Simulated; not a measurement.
# SbSI (Pna2_1): spin-orbit coupling beyond the local functionals

Aim: the spin-orbit change of the gap of SbSI (Pna2_1).

Main program and level: unnamed code; density functionals with and without spin-orbit coupling, plane waves, PAW.

**What was measured.**

- Gap 2 eV: indirect gap from absorption edge; optical absorption (earlier work); 80 K; bulk crystal (crystal from earlier literature) (quoted in “Charge carrier coupling to the soft phonon mode in a ferroelectric semiconductor”, 2022, arxiv:2205.10960).

## Step 1: The starting structure

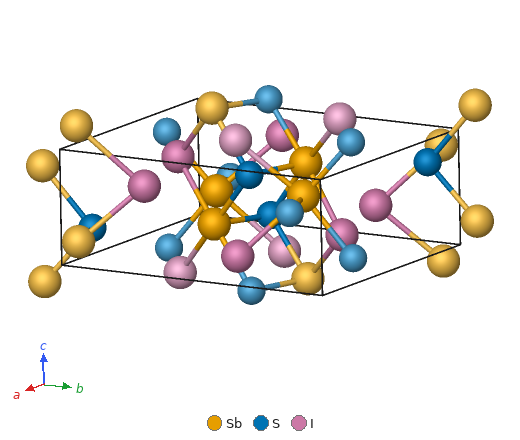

Start, viewed slightly off an axis; antimony orange, sulfur blue, iodine pink. Some periodic images of atoms are drawn too.

The cell and positions are those that the Materials Project relaxed with its own functionals (PBE, PBE+U or r2SCAN), kept fixed. Spin-orbit coupling is left out unless a step names it. The default PAW set here is soft_2. Its files were made with PBE.

## Step 2: HSE06, 2×2×4 mesh

This step: DFT, HSE06, plane waves, PAW.

The input, input.yaml:

```yaml
crystal:
  lattice:
    - [9.150549, 0.0, 0.0]
    - [0.0, 10.702902, 0.0]
    - [0.0, 0.0, 4.14322]
  atoms:
    - { symbol: Sb, position: [0.604376, 0.377816, 0.281016] }
    - { symbol: Sb, position: [0.395624, 0.622184, 0.781016] }
    - { symbol: Sb, position: [0.895624, 0.877816, 0.781016] }
    - { symbol: Sb, position: [0.104376, 0.122184, 0.281016] }
    - { symbol: S, position: [0.350023, 0.459803, 0.267326] }
    - { symbol: S, position: [0.649977, 0.540197, 0.767326] }
    - { symbol: S, position: [0.149977, 0.959803, 0.767326] }
    - { symbol: S, position: [0.850023, 0.040197, 0.267326] }
    - { symbol: I, position: [0.009848, 0.68223, 0.260958] }
    - { symbol: I, position: [0.990152, 0.31777, 0.760958] }
    - { symbol: I, position: [0.490152, 0.18223, 0.760958] }
    - { symbol: I, position: [0.509848, 0.81777, 0.260958] }
kpoints:
  mp_grid: { grid: [2, 2, 4] }
  band_path:
    path:
      - [0.0, 0.0, 0.0]
      - [0.5, 0.0, 0.0]
      - [0.5, 0.5, 0.0]
      - [0.0, 0.5, 0.0]
      - [0.0, 0.0, 0.5]
      - [0.5, 0.0, 0.5]
      - [0.5, 0.5, 0.5]
      - [0.0, 0.5, 0.5]
      - [0.5, 0.0, 0.15]
    npoints: 1
hamiltonian:
  xc: hse06
scf:
  occupations: { method: fixed }
  n_extra_bands: 8
output:
  eigenvalues: true
```

Command:

```sh
> dft run input.yaml --threads 24 --pin off --max-ram 82944MiB --backend cuda --events-out ev --progress --plain --runs-dir out --devices 1 --max-vram 78GiB
```

Numbers of over 12 decimals in the logs are rounded to 6 here.

What it wrote:

```text
scf.n_extra_bands = 8 over 76 filled bands (N_el = 152.0): the run solves 84 bands
GPUs: using 1 of 1 available (devices: 1).
Engine: dft, aarch64-unknown-linux-gnu
Pseudopotentials: kind: paw
Pseudopotential: Sb, paw, valence charge 15, recommended cutoff 420 eV (normal), Sb.paw
Pseudopotential: S, paw, valence charge 6, recommended cutoff 420 eV (normal), S.paw
Pseudopotential: I, paw, valence charge 17, recommended cutoff 420 eV (normal), I.paw
Functional definition: HSE06
  parameter a = 0.25
  parameter omega = 0.11/bohr
  exchange = pbe_x - a*pbe_x_sr(omega) + a*exact_x_sr(omega)
  correlation = pbe_c
davidson cushion auto → on  (no smearing: the cushion is to keep the highest requested band from converging to the state above it; pin scf.eigensolver.cushion to override)
[...]
Crystal: 12 atoms, lattice volume = 405.776 Å³
Basis set: ecut = 420 eV, 7949 PW (Γ)
Bands: 84, of which v1, the nominal top of the filled ones, is band 76 counted from 1 (75 counted from 0)
Symmetry: 4 space group operations
Space group: Pna21 (ITA 33), of the structure as read, at distance tolerance 7.4e-5 Å
k-points: 12 of 16 (time reversal used)
Non-local potential: Sb, projectors of the file, l = 0: 2, l = 1: 2, l = 2: 2, l = 3: 2
Non-local potential: S, projectors of the file, l = 0: 2, l = 1: 2, l = 2: 2
Non-local potential: I, projectors of the file, l = 0: 2, l = 1: 2, l = 2: 2, l = 3: 2
PAW form: soft (Blöchl's): semilocal exchange-correlation on the pseudo side does not see the compensation charge
PAW frozen core: Sb, regenerated for the run's functional, and the local potential with it (the file was generated under x = pbe(κ = 0.804, μ = 0.219515), c = pbe(β = 0.066725))
PAW frozen core: S, regenerated for the run's functional, and the local potential with it (the file was generated under x = pbe(κ = 0.804, μ = 0.219515), c = pbe(β = 0.066725))
PAW frozen core: I, regenerated for the run's functional, and the local potential with it (the file was generated under x = pbe(κ = 0.804, μ = 0.219515), c = pbe(β = 0.066725))
PAW one-centre angular grid: Sb, 590 points (default); XC on 64 Gauss nodes
PAW one-centre angular grid: S, 110 points (default); XC on 64 Gauss nodes
PAW one-centre angular grid: I, 590 points (default); XC on 96 Gauss nodes
Initial density: superposition of atomic densities (neutral atoms: chi_scale 0, normalization atom), corrected by the library's trained network
Initial wavefunctions: pseudopotential atomic-orbital guess
[...]
Functional: x = pbe(κ = 0.804, μ = 0.219515), c = pbe(β = 0.066725), warm-up for x = pbe(κ = 0.804, μ = 0.219515) + 0.25 (exact − pbe) at short range (hse, ω = 0.207870 Å⁻¹), c = pbe(β = 0.066725); HSE06 as pw.x's `hse` composes it (authors' and Libxc's form: `xc: wpbeh`)
[...]
SCF 3 converged in 4 iterations: F = -59638.931971 eV  dr2 = 6.28e-8
hybrid outer 2: dexx = +6.274e-6 eV, tail = 2.18e-7 eV, Δε = 3.33e-3 eV (about 1.38e-4 eV left of the loop's levels)
[...]
NSCF: frozen V_eff on 9 k-points
hybrid SCF converged: 2 outer / 11 inner (+4 warm-up), last move |dexx| = 6.27e-6 eV, tail = 2.18e-7 eV
Stability not checked: this state was not tested for a lower state beside it, because the functional holds exact exchange (a hybrid, or Hartree-Fock), whose exchange loop this test does not read (fock_operator; see scf.lower_state_search)
Free energy (F): -59638.931971 eV
Frozen-core exchange: fock
Harris-Foulkes:  -59638.931971 eV  (|F-HF|=2.34e-8)
Internal energy: -59638.931971 eV  (E = F + TS)
E sigma→0 (E₀):  -59638.931971 eV
Fermi energy:    4.509807 eV
--- Per-component energies (eV) ---
  E_band       = -2776.105428
  E_kinetic    = 1991.274992
  E_local      = -16713.569301  (includes V_loc(G=0)·N_el)
  E_nonlocal   = 1191.559226
  E_hartree    = 7973.148030
  E_xc         = -1165.309542
  E_vxc        = -997.543354  (∫ρ·V_xc dr)
  E_exx        = -406.375963  (= α·E_x^exact, valence–valence)
  E_paw        = -39875.603566  (= ΣΔE_a)
  E_vpaw       = -3381.374110  (= ΣTr[D̂ρ^β])
  E_aug_tail   = -0.000043  (compensation charges beyond the density's cutoff)
  E_ewald      = -12632.353568
  E_core_change = -1.702236  (= ΣΔE_core)
  E_smearing   = -0.000000  (= −TS)
  E_closure    = 0.000000  (closes the sum)
  Σ components = -59638.931971   (vs F -59638.931971, Δ=7.28e-12)
--- Band table (eV; the first three rows and the last of 12) ---
  k-point 0: bands = ["-41.7364", "-41.7364", "-41.7363", "-41.7363", "-41.7319", "-41.7319", "-41.7318", "-41.7318", "-41.6583", "-41.6582", "-41.6582", "-41.6582", "-41.6213", "-41.6213", "-41.6213", "-41.6213", "-41.6071", "-41.6071", "-41.6071", "-41.6071", "-26.6296", "-26.6296", "-26.6285", "-26.6285", "-26.6247", "-26.6247", "-26.6238", "-26.6237", "-26.5577", "-26.5576", "-26.5513", "-26.5513", "-26.5459", "- [...]
  k-point 1: bands = ["-41.7364", "-41.7364", "-41.7363", "-41.7363", "-41.7316", "-41.7316", "-41.7316", "-41.7316", "-41.6583", "-41.6582", "-41.6582", "-41.6582", "-41.6214", "-41.6214", "-41.6214", "-41.6213", "-41.6069", "-41.6069", "-41.6069", "-41.6069", "-26.6316", "-26.6316", "-26.6309", "-26.6309", "-26.6219", "-26.6219", "-26.6212", "-26.6212", "-26.5556", "-26.5556", "-26.5517", "-26.5517", "-26.5469", "- [...]
  k-point 2: bands = ["-41.7364", "-41.7364", "-41.7364", "-41.7364", "-41.7314", "-41.7314", "-41.7314", "-41.7314", "-41.6582", "-41.6582", "-41.6582", "-41.6582", "-41.6214", "-41.6214", "-41.6214", "-41.6214", "-41.6068", "-41.6068", "-41.6068", "-41.6068", "-26.6334", "-26.6334", "-26.6334", "-26.6334", "-26.6190", "-26.6190", "-26.6190", "-26.6190", "-26.5528", "-26.5528", "-26.5528", "-26.5528", "-26.5461", "- [...]
  k-point 11: bands = ["-41.7364", "-41.7364", "-41.7364", "-41.7364", "-41.7314", "-41.7314", "-41.7314", "-41.7314", "-41.6582", "-41.6582", "-41.6582", "-41.6582", "-41.6214", "-41.6214", "-41.6214", "-41.6214", "-41.6068", "-41.6068", "-41.6068", "-41.6068", "-26.6334", "-26.6334", "-26.6334", "-26.6334", "-26.6190", "-26.6190", "-26.6190", "-26.6190", "-26.5529", "-26.5529", "-26.5528", "-26.5528", "-26.5461", " [...]
```

The job ended after 15 s (1 × NVIDIA GB200 (shared by 2 runs) with 24 threads of Arm Neoverse V2, shared host; peak memory 2.3 GiB; 1.9 min of CPU time).

In the SCF lines HF is the Harris–Foulkes energy and dr2 the Hartree energy of the density residual, in eV; the loop may stop once dr2 is under the threshold and the program's other checks hold. Hψ counts applications of the Hamiltonian.

This step gave:

* gap: 2.356 eV
* valence top at: k = (0.500, 0.000, 0.150)
* conduction bottom at: S
* least direct gap: 2.532 eV
* exact-exchange fraction: 0.25

The gap is indirect, with the least direct gap 0.18 eV higher.

## Step 3: HSE06+SOC, 2×2×4 mesh

Spin-orbit coupling can split or shift the edges; a non-collinear run measures by how much.

This step: DFT, HSE06 with spin-orbit coupling, plane waves, PAW.

Edit input.yaml of step 2 so:

```diff
@@ -36,3 +36,6 @@
   occupations: { method: fixed }
-  n_extra_bands: 8
+  n_extra_bands: 16
+magnetization:
+  noncollinear: true
+  spin_orbit: true
 output:
```

What it wrote:

```text
[...]
GPUs: using 1 of 1 available (devices: 1).
[...]
non-collinear run that drives no moment, with spin-orbit: no starting moment large enough to seed its density (crystal.atoms[].spin), no starting occupations that ask for one, no magnetisation constraint and no magnetic field, so the semilocal B_xc is pinned to zero
[...]
Crystal: 12 atoms, lattice volume = 405.776 Å³
Basis set: ecut = 420 eV, 7949 PW (Γ)
Bands: 168, of which v1, the nominal top of the filled ones, is band 152 counted from 1 (151 counted from 0)
Symmetry: 4 space group operations + 4 with time reversal
[...]
k-points: 12 of 16 (time reversal used)
Projection manifold: j_resolved (fully-relativistic pseudo-atomic orbitals)
[...]
SCF iter   1: F=—  HF=-59625.839797 eV  |F-HF|=—  |Δ(HF+E_count)|=         —  Δρ=3.23e-2  dr2=1.31e1  dr2_m=0.00e0 (ungated)  ethr=1.00e-1  |M|=0.00e0 ∫|m|=0.00e0 μB  |m|>n=0.0e0 m-floor=0.0e0 τ_xc=0.0e0  β_m=0.30  ⟨swp⟩=3.5  Hψ=7145  notcnv=0
[...]
SCF iter   2: F=—  HF=-59623.733658 eV  |F-HF|=—  |Δ(HF+E_count)|=    2.11e0  Δρ=1.62e-2  dr2=1.88e0  dr2_m=0.00e0 (ungated)  ethr=8.63e-3  |M|=0.00e0 ∫|m|=0.00e0 μB  |m|>n=0.0e0 m-floor=0.0e0 τ_xc=0.0e0  β_m=0.27  ⟨swp⟩=3.8  Hψ=5153  notcnv=0
[...]
hybrid outer 1: dexx = +4.091e-2 eV, tail = 3.08e-4 eV
[...]
SCF 3 converged in 7 iterations: F = -59621.836397 eV  dr2 = 4.31e-9
[...]
```

Run time: 58 s. Hardware: 1 × NVIDIA GB200 (shared by 2 runs) with 24 threads; peak memory 5.9 GiB.

Numbers from this step:

```
gap                     : 2.123 eV
valence top at          : k = (0.500, 0.000, 0.150)
conduction bottom at    : S
least direct gap        : 2.301 eV
exact-exchange fraction : 0.25
```

The gap stands −0.23 eV against HSE06.

## Step 4: Together

Times are wall times on 1 × NVIDIA GB200 (shared by 2 runs) with 24 threads of Arm Neoverse V2, shared host, good to a factor of about two.

```
level  gap (eV)  with coupling (eV)  change (eV)  time  with coupling
HSE06      2.36                2.12        −0.23  15 s           58 s
```

## Step 5: What came out

| Item | Value |
| --- | --- |
| HSE06 | 2.36 eV |
| HSE06+SOC | 2.12 eV |

In words: Spin-orbit coupling changes the gap by −0.23 eV and the least direct gap by −0.23 eV. Against experiment, by HSE06+SOC: the gap of 2.12 eV lies +0.12 eV from the measured 2 eV (indirect, 80 K, quoted 2022). The lattice is static and excitons are left out.

[Paths, hosts, dates, memory and timing lines, banners, echoed tables and standing remarks are left out of the program output.]

[Logs are printed without paths, hosts, clocks, repeated set-up lines and the standing remarks that a program may print on its own settings, such as how far it seeks lower states.]

[Runs of the session that timed out or met a known fault of the program may be left out.]

[Cells called generated may have been cut or substituted from an entry of the Crystallography Open Database or the Materials Project.]

[Hosts, paths, dates, database ids (printed as entryN), source tags and the programs' standing remarks are cut or masked in the printed files.]
